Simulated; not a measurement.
## Geometry relaxation, with input and output: C₂HBO

C₂HBO, computed with RKS PBE-D4/def2-SVP.

Figures and captions count atoms from 1; the log counts them from 0 in places.

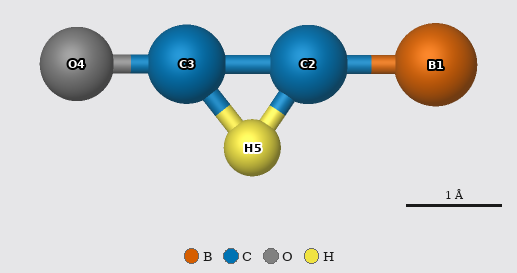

Figure 1. The starting structure (ball-and-stick view, seen on its broad side; atoms are numbered from 1 in the order of the input). Bond lengths as drawn: B–C 1.34 Å, C–C 1.28 Å, C–H 1.06 to 1.12 Å and C–O 1.16 Å.

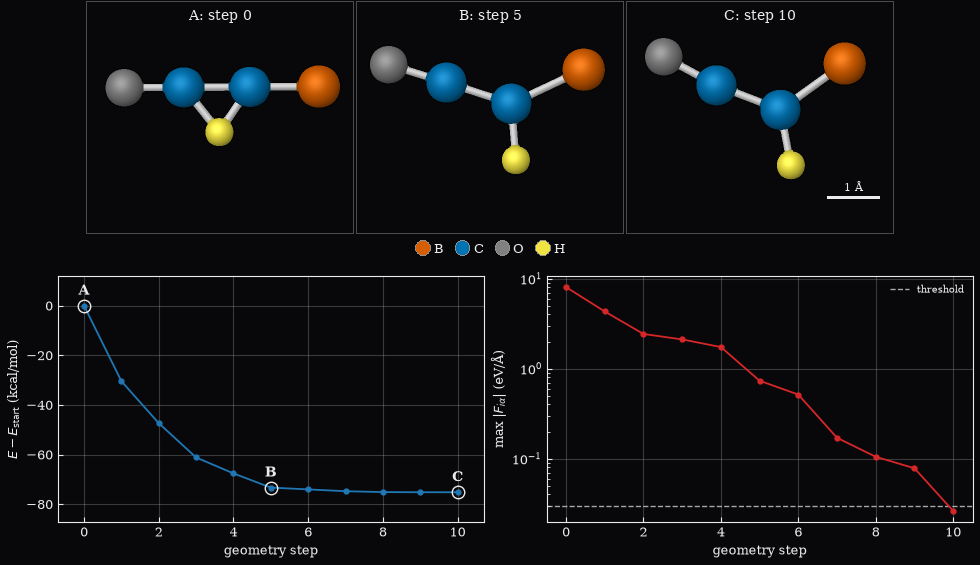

Figure 2. Frames of the relaxation (ball-and-stick view, seen on its broad side) above the curves, on which the letters mark them (the first geometry is step 0 here and step 1 in the log).

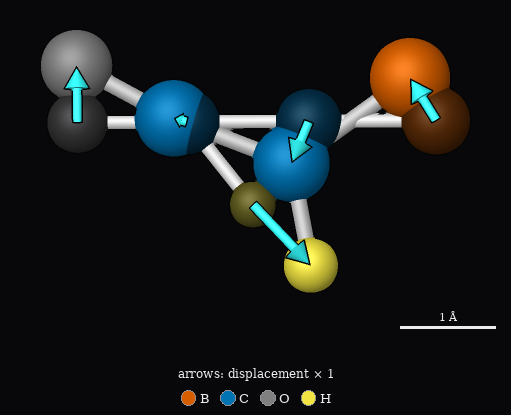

Figure 3. Start (faint) and end (solid) with the displacements as teal arrows, at true length (ball-and-stick view, seen on its broad side). The two geometries are laid on each other by the best rigid fit. The energy falls by 75.1 kcal/mol in 10 geometry steps. The largest force component goes from 8.1 to 0.026 eV/Å. The atom that moves furthest after the best rigid fit is H5 (0.89 Å). Largest moves by element: H 0.89 Å, O 0.60 Å, B 0.53 Å, C 0.48 Å. Among the contacts that change: C3–H5 1.119 → 2.134 Å, B1–C2 1.341 → 1.537 Å, C2–C3 1.284 → 1.333 Å, C2–H5 1.060 → 1.104 Å. Bonds break: C3–H5 (1.12 → 2.13 Å). Among the angles that change: C3–C2–H5 56.1° → 122.0°, B1–C2–C3 180.0° → 123.0°, B1–C2–H5 123.9° → 115.0°. (Atoms are counted from 1 in the order of the input.)

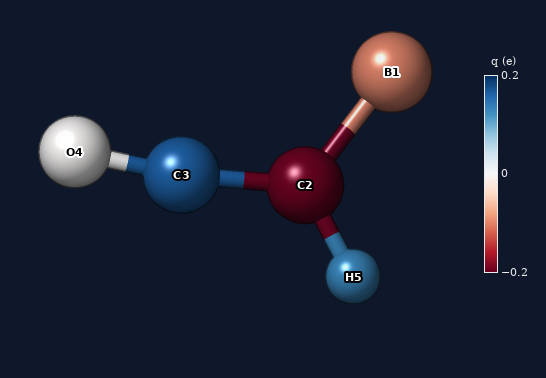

Figure 4. Mulliken charges, as the colour of each atom (ball-and-stick view, seen on its broad side; atoms are numbered from 1 in the order of the input). By element: B −0.10, C −0.19 to +0.16, O 0.00 and H +0.13 e.

The input and output of the run follow.

Input file
```yaml
crystal:
  periodic: [false, false, false]
  atoms:
    - {symbol: B, position_ang: [-0.720043, 1.025848, -0.398259]}
    - {symbol: C, position_ang: [0.014117, -0.020280, 0.008174]}
    - {symbol: C, position_ang: [0.717230, -1.021932, 0.396847]}
    - {symbol: O, position_ang: [1.349992, -1.923350, 0.746610]}
    - {symbol: H, position_ang: [0.303283, -0.820842, -0.623556]}
basis:
  gaussian: {orbitals: def2-SVP}
hamiltonian: {xc: pbe, dispersion: d4}
relax: {f_tol: 0.03, max_steps: 250}
```

Command:
```bash
dft run in.yaml --threads 2 --pin off --events-out ev --progress --plain --max-ram 4352MiB
```

Output
```
Functional definition: PBE
  name "PBE"
  cite "Perdew, Burke & Ernzerhof, Phys. Rev. Lett. 77, 3865 (1996) doi:10.1103/PhysRevLett.77.3865"
  parent pbe
  parameter kappa = 0.804
  parameter beta = 0.06672455060314922
  exchange = pbe_x(kappa = kappa, mu = beta*pi^2/3)
  correlation = pbe_c(beta = beta)
671 factors; their error is unknown
mean field evaluation 1: about -4791.3580 eV, gradient 4.8e1 eV
mean field evaluation 2: about -4780.8444 eV, gradient 7.6e1 eV
mean field evaluation 4: about -4796.6476 eV, gradient 1.2e1 eV
mean field evaluation 8: about -4796.9611 eV, gradient 1.4e-1 eV
mean field evaluation 16: about -4796.9406 eV, gradient 8.2e-4 eV
mean field -4796.94062901 eV, -176.2843166330 hartree, gradient 3.0e-5 eV, S^2 0.000000; 1 other end points of the search recorded, 0 dependent functions left out
the calculation of the forces begins
reference -4796.94065329 eV, -176.2843175253 hartree; 13, 13 occupied and 48, 48 virtual orbitals, 671 factors
relax step   1: F+E_penalty+E_count = -4797.02356568 eV  Δ(F+E_penalty+E_count) = +0.000e0 eV  max|allowed force component| = 8.060e0 eV/Å  Δτ_max = 0.0000 Å  (48 SCF iters, accepted)
these checks for a lower state are left out or cut short: starts, cluster_reference, orbital_swaps, neighbouring_geometries, increment
671 factors; their error is unknown
mean field evaluation 32: about -4798.2613 eV, gradient 2.4e-5 eV
mean field -4798.26128492 eV, -176.3328498426 hartree, gradient 2.4e-5 eV, S^2 0.000000; 0 other end points of the search recorded, 0 dependent functions left out
the calculation of the forces begins
reference -4798.26130956 eV, -176.3328507479 hartree; 13, 13 occupied and 48, 48 virtual orbitals, 671 factors
relax step   2: F+E_penalty+E_count = -4798.34271123 eV  Δ(F+E_penalty+E_count) = -1.319e0 eV  max|allowed force component| = 4.319e0 eV/Å  Δτ_max = 0.0971 Å  (30 SCF iters, accepted)
these checks for a lower state are left out or cut short: starts, cluster_reference, orbital_swaps, neighbouring_geometries, increment
671 factors; their error is unknown
mean field -4798.99403940 eV, -176.3597780730 hartree, gradient 8.0e-6 eV, S^2 0.000000; 0 other end points of the search recorded, 0 dependent functions left out
the calculation of the forces begins
reference -4798.99406397 eV, -176.3597789759 hartree; 13, 13 occupied and 48, 48 virtual orbitals, 671 factors
relax step   3: F+E_penalty+E_count = -4799.07566906 eV  Δ(F+E_penalty+E_count) = -7.330e-1 eV  max|allowed force component| = 2.429e0 eV/Å  Δτ_max = 0.1545 Å  (30 SCF iters, accepted)
these checks for a lower state are left out or cut short: starts, cluster_reference, orbital_swaps, neighbouring_geometries, increment
671 factors; their error is unknown
mean field -4799.59267110 eV, -176.3817773820 hartree, gradient 1.4e-5 eV, S^2 0.000000; 0 other end points of the search recorded, 0 dependent functions left out
the calculation of the forces begins
reference -4799.59269560 eV, -176.3817782824 hartree; 13, 13 occupied and 48, 48 virtual orbitals, 671 factors
relax step   4: F+E_penalty+E_count = -4799.67503928 eV  Δ(F+E_penalty+E_count) = -5.994e-1 eV  max|allowed force component| = 2.113e0 eV/Å  Δτ_max = 0.2000 Å  (35 SCF iters, accepted)
these checks for a lower state are left out or cut short: starts, cluster_reference, orbital_swaps, neighbouring_geometries, increment
671 factors; their error is unknown
mean field -4799.87098735 eV, -176.3920053155 hartree, gradient 8.8e-6 eV, S^2 0.000000; 0 other end points of the search recorded, 0 dependent functions left out
the calculation of the forces begins
reference -4799.87101190 eV, -176.3920062177 hartree; 13, 13 occupied and 48, 48 virtual orbitals, 671 factors
relax step   5: F+E_penalty+E_count = -4799.95315379 eV  Δ(F+E_penalty+E_count) = -2.781e-1 eV  max|allowed force component| = 1.738e0 eV/Å  Δτ_max = 0.1929 Å  (36 SCF iters, accepted)
these checks for a lower state are left out or cut short: starts, cluster_reference, orbital_swaps, neighbouring_geometries, increment
671 factors; their error is unknown
mean field -4800.11797829 eV, -176.4010820654 hartree, gradient 1.3e-5 eV, S^2 0.000000; 0 other end points of the search recorded, 0 dependent functions left out
the calculation of the forces begins
reference -4800.11800213 eV, -176.4010829414 hartree; 13, 13 occupied and 48, 48 virtual orbitals, 671 factors
relax step   6: F+E_penalty+E_count = -4800.20138042 eV  Δ(F+E_penalty+E_count) = -2.482e-1 eV  max|allowed force component| = 7.340e-1 eV/Å  Δτ_max = 0.1762 Å  (36 SCF iters, accepted)
these checks for a lower state are left out or cut short: starts, cluster_reference, orbital_swaps, neighbouring_geometries, increment
671 factors; their error is unknown
mean field evaluation 64: about -4800.1357 eV, gradient 3.6e0 eV
mean field -4800.14875089 eV, -176.4022129376 hartree, gradient 2.6e-5 eV, S^2 0.000000; 0 other end points of the search recorded, 0 dependent functions left out
the calculation of the forces begins
reference -4800.14877466 eV, -176.4022138109 hartree; 13, 13 occupied and 48, 48 virtual orbitals, 671 factors
relax step   7: F+E_penalty+E_count = -4800.23256840 eV  Δ(F+E_penalty+E_count) = -3.119e-2 eV  max|allowed force component| = 5.150e-1 eV/Å  Δτ_max = 0.0458 Å  (31 SCF iters, accepted)
these checks for a lower state are left out or cut short: starts, cluster_reference, orbital_swaps, neighbouring_geometries, increment
671 factors; their error is unknown
mean field -4800.17971881 eV, -176.4033509878 hartree, gradient 9.5e-6 eV, S^2 0.000000; 0 other end points of the search recorded, 0 dependent functions left out
the calculation of the forces begins
reference -4800.17974266 eV, -176.4033518641 hartree; 13, 13 occupied and 48, 48 virtual orbitals, 671 factors
relax step   8: F+E_penalty+E_count = -4800.26413404 eV  Δ(F+E_penalty+E_count) = -3.157e-2 eV  max|allowed force component| = 1.704e-1 eV/Å  Δτ_max = 0.0643 Å  (31 SCF iters, accepted)
these checks for a lower state are left out or cut short: starts, cluster_reference, orbital_swaps, neighbouring_geometries, increment
671 factors; their error is unknown
mean field -4800.19444619 eV, -176.4038922088 hartree, gradient 1.0e-5 eV, S^2 0.000000; 0 other end points of the search recorded, 0 dependent functions left out
the calculation of the forces begins
reference -4800.19447006 eV, -176.4038930862 hartree; 13, 13 occupied and 48, 48 virtual orbitals, 671 factors
relax step   9: F+E_penalty+E_count = -4800.27938653 eV  Δ(F+E_penalty+E_count) = -1.525e-2 eV  max|allowed force component| = 1.049e-1 eV/Å  Δτ_max = 0.0592 Å  (31 SCF iters, accepted)
these checks for a lower state are left out or cut short: starts, cluster_reference, orbital_swaps, neighbouring_geometries, increment
671 factors; their error is unknown
mean field -4800.19664462 eV, -176.4039729998 hartree, gradient 1.6e-5 eV, S^2 0.000000; 0 other end points of the search recorded, 0 dependent functions left out
the calculation of the forces begins
reference -4800.19666856 eV, -176.4039738793 hartree; 13, 13 occupied and 48, 48 virtual orbitals, 671 factors
relax step  10: F+E_penalty+E_count = -4800.28205191 eV  Δ(F+E_penalty+E_count) = -2.665e-3 eV  max|allowed force component| = 7.819e-2 eV/Å  Δτ_max = 0.0445 Å  (32 SCF iters, accepted)
these checks for a lower state are left out or cut short: starts, cluster_reference, orbital_swaps, neighbouring_geometries, increment
671 factors; their error is unknown
mean field evaluation 96: about -4800.1968 eV, gradient 7.8e-4 eV
mean field -4800.19684336 eV, -176.4039803032 hartree, gradient 1.7e-5 eV, S^2 0.000000; 0 other end points of the search recorded, 0 dependent functions left out
the calculation of the forces begins
reference -4800.19686729 eV, -176.4039811827 hartree; 13, 13 occupied and 48, 48 virtual orbitals, 671 factors
relax step  11: F+E_penalty+E_count = -4800.28225199 eV  Δ(F+E_penalty+E_count) = -2.001e-4 eV  max|allowed force component| = 2.625e-2 eV/Å  Δτ_max = 0.0069 Å  (32 SCF iters, accepted)
671 factors; their error is unknown
mean field -4800.19684336 eV, -176.4039803032 hartree, gradient 1.6e-5 eV, S^2 0.000000; 1 other end points of the search recorded, 0 dependent functions left out
the calculation of the forces begins
reference -4800.19686729 eV, -176.4039811827 hartree; 13, 13 occupied and 48, 48 virtual orbitals, 671 factors
Total energy: -4800.28227592 eV, -176.4071198920 hartree
Atom 0 at    -0.556122     0.982483     0.080984 Å, force    -0.001328     0.005141     0.005096 eV/Å
Atom 1 at     0.099144    -0.339682    -0.349898 Å, force    -0.011917     0.006321    -0.026247 eV/Å
Atom 2 at     0.795309    -1.110845     0.484947 Å, force    -0.001179     0.001214    -0.000305 eV/Å
Atom 3 at     1.374958    -1.682628     1.323610 Å, force     0.009243    -0.009841     0.010638 eV/Å
Atom 4 at    -0.048710    -0.609884    -1.409827 Å, force     0.005181    -0.002835     0.010818 eV/Å
Dipole moment:     0.178484    -0.440121    -0.280025 e Å
```

Trajectory as extended XYZ (Å, eV, eV/Å), 11 frames, from step=1 to step=11
```
5
Properties=species:S:1:pos:R:3:forces:R:3 step=1 energy=-4797.02357
B    -0.7200    1.0258   -0.3983   -4.2635   6.0854  -2.3390
C     0.0141   -0.0203    0.0082    2.9751  -3.1383   3.8909
C     0.7172   -1.0219    0.3968    1.2710   0.7577   5.9343
O     1.3500   -1.9233    0.7466    1.5400  -2.3299   0.5740
H     0.3033   -0.8208   -0.6236   -1.5225  -1.3749  -8.0602
5
Properties=species:S:1:pos:R:3:forces:R:3 step=2 energy=-4798.34271
B    -0.7697    1.1093   -0.4000   -1.3529   1.9741  -0.6543
C     0.0214   -0.0283    0.0171    1.3915  -1.7950   1.1522
C     0.7378   -1.0406    0.4298    1.1004   0.0754   3.9548
O     1.3836   -1.9581    0.7921    0.1046  -0.2429  -0.1335
H     0.2914   -0.8428   -0.7093   -1.2436  -0.0116  -4.3193
5
Properties=species:S:1:pos:R:3:forces:R:3 step=3 energy=-4799.07567
B    -0.7890    1.1548   -0.3739   -0.0938   0.2023   0.0880
C     0.0387   -0.0585    0.0149    0.5929  -1.5191  -1.0460
C     0.7616   -1.0552    0.4823    0.9635  -0.4415   2.4287
O     1.4104   -1.9691    0.8622   -0.4179   0.5656  -0.2915
H     0.2430   -0.8326   -0.8557   -1.0446   1.1927  -1.1792
5
Properties=species:S:1:pos:R:3:forces:R:3 step=4 energy=-4799.67504
B    -0.7608    1.1473   -0.2917    0.3462  -0.4226   0.3356
C     0.0648   -0.1472   -0.0755    0.0493  -0.4898  -0.8270
C     0.7886   -1.0563    0.5732   -1.4261   2.1128  -0.6238
O     1.4155   -1.9354    0.9483    1.6242  -2.0325   1.4715
H     0.1566   -0.7689   -1.0244   -0.5936   0.8320  -0.3562
5
Properties=species:S:1:pos:R:3:forces:R:3 step=5 energy=-4799.95315
B    -0.7293    1.1313   -0.2154    0.5828  -0.8224   0.3383
C     0.0821   -0.2182   -0.1604    0.1172  -0.0866   0.2283
C     0.8037   -1.0611    0.6156   -1.0232   0.8822  -1.7378
O     1.4406   -1.9193    1.0680    0.4508  -0.2629   1.0219
H     0.0676   -0.6934   -1.1779   -0.1276   0.2897   0.1493
5
Properties=species:S:1:pos:R:3:forces:R:3 step=6 energy=-4800.20138
B    -0.6557    1.0711   -0.0836    0.2421  -0.3319   0.1602
C     0.0928   -0.2780   -0.2451   -0.2574   0.2808  -0.3174
C     0.7970   -1.0900    0.5335    0.5931  -0.7340   0.5539
O     1.4238   -1.8198    1.2125   -0.4861   0.6803  -0.2940
H     0.0067   -0.6439   -1.2874   -0.0916   0.1048  -0.1028
5
Properties=species:S:1:pos:R:3:forces:R:3 step=7 energy=-4800.23257
B    -0.6342    1.0519   -0.0480    0.1473  -0.1895   0.1214
C     0.0942   -0.2920   -0.2703   -0.1425   0.1774  -0.1270
C     0.7955   -1.0889    0.5303    0.3618  -0.5150   0.2018
O     1.4152   -1.7948    1.2344   -0.3118   0.4735  -0.1141
H    -0.0061   -0.6368   -1.3165   -0.0548   0.0534  -0.0821
5
Properties=species:S:1:pos:R:3:forces:R:3 step=8 energy=-4800.26413
B    -0.6045    1.0267    0.0031    0.0683  -0.0791   0.0744
C     0.0955   -0.3103   -0.3021   -0.0520   0.0551  -0.0659
C     0.7952   -1.0966    0.5137    0.0909  -0.1704  -0.0328
O     1.4005   -1.7526    1.2693   -0.0753   0.1584   0.0621
H    -0.0221   -0.6278   -1.3543   -0.0320   0.0361  -0.0377
5
Properties=species:S:1:pos:R:3:forces:R:3 step=9 energy=-4800.27939
B    -0.5766    1.0028    0.0495    0.0439  -0.0622   0.0275
C     0.0968   -0.3283   -0.3313    0.0251  -0.0326   0.0115
C     0.7965   -1.1082    0.4954    0.0175  -0.0260   0.0103
O     1.3871   -1.7113    1.3057   -0.0796   0.1049  -0.0612
H    -0.0392   -0.6155   -1.3896   -0.0069   0.0158   0.0118
5
Properties=species:S:1:pos:R:3:forces:R:3 step=10 energy=-4800.28205
B    -0.5576    0.9818    0.0838    0.0095  -0.0081  -0.0098
C     0.1043   -0.3364   -0.3532   -0.0303   0.0146   0.0099
C     0.7957   -1.1080    0.4853    0.0646  -0.0782   0.0592
O     1.3732   -1.6844    1.3242   -0.0564   0.0667  -0.0745
H    -0.0511   -0.6135   -1.4104    0.0125   0.0049   0.0152
5
Properties=species:S:1:pos:R:3:forces:R:3 step=11 energy=-4800.28225
B    -0.5561    0.9825    0.0810   -0.0013   0.0051   0.0051
C     0.0991   -0.3397   -0.3499   -0.0119   0.0063  -0.0262
C     0.7953   -1.1108    0.4849   -0.0012   0.0012  -0.0003
O     1.3750   -1.6826    1.3236    0.0092  -0.0098   0.0106
H    -0.0487   -0.6099   -1.4098    0.0052  -0.0028   0.0108
```

Results in brief

| quantity | value |
| --- | --- |
| outcome | converged |
| total energy | −4800.2823 eV |
| mean-field energy | −4800.1969 eV |
| dispersion energy | −0.0854 eV |
| SCF solution under orbital rotations | stable |
| largest force (length of the vector) at the end | 0.030 eV/Å |
| dipole moment | 2.65 D |
| hardware | 2 threads of Intel Xeon @ 3.00GHz, 11 GiB of memory available, shared host |
| wall time | 8 s (CPU time 14 s) |
| peak memory | 0.14 GiB |
